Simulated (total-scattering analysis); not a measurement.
# The surroundings of an atom in glassy 74SiO₂–26MgO (mol %)

Glassy 74SiO₂–26MgO (mol %) at 300 K, in a periodic box of 600 atoms; classical molecular dynamics, Morse and Coulomb pair potential with partial charges (Pedone, Malavasi, Menziani, Cormack and Segre, J. Phys. Chem. B 110, 11780 (2006)). The density is 2.48 g/cm³. All curves are averages over 8.4 ps. How it was made: 600 atoms placed at random at 2.35 g/cm³, melted at 4000 K for 8 ps, cooled at 100 K/ps. So fast a quench leaves no time for crystals.

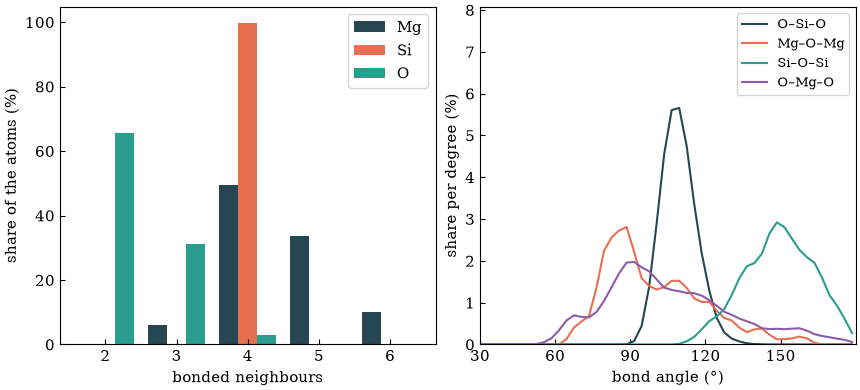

Two atoms count as bonded up to 2.06 Å for Si–O and 2.78 Å for Mg–O, each the first minimum of its pair function. 50 % of the Mg atoms have four neighbours (4.49 on average). Nearly all Si atoms have four neighbours. 66 % of the O atoms have two neighbours (2.37 on average). The O–Si–O angle is most often about 108°, near the 109.5° in a regular tetrahedron. The Mg–O–Mg angle is most often about 87°. The Si–O–Si angle is most often about 149°. By bridging oxygens the silicon atoms divide into 11 % Q², 43 % Q³ and 45 % Q⁴, the groups that ²⁹Si NMR tells apart. 30 % of the oxygen atoms are bound to one network former alone (non-bridging).

Unless a measurement is named, the values are calculated.

Measured cost: 78 s on 1 thread of Intel Xeon Platinum 8488C (Sapphire Rapids), shared host (LAMMPS, dynamics of 30102 steps in all, Mg19Si54O127, 600 atoms).
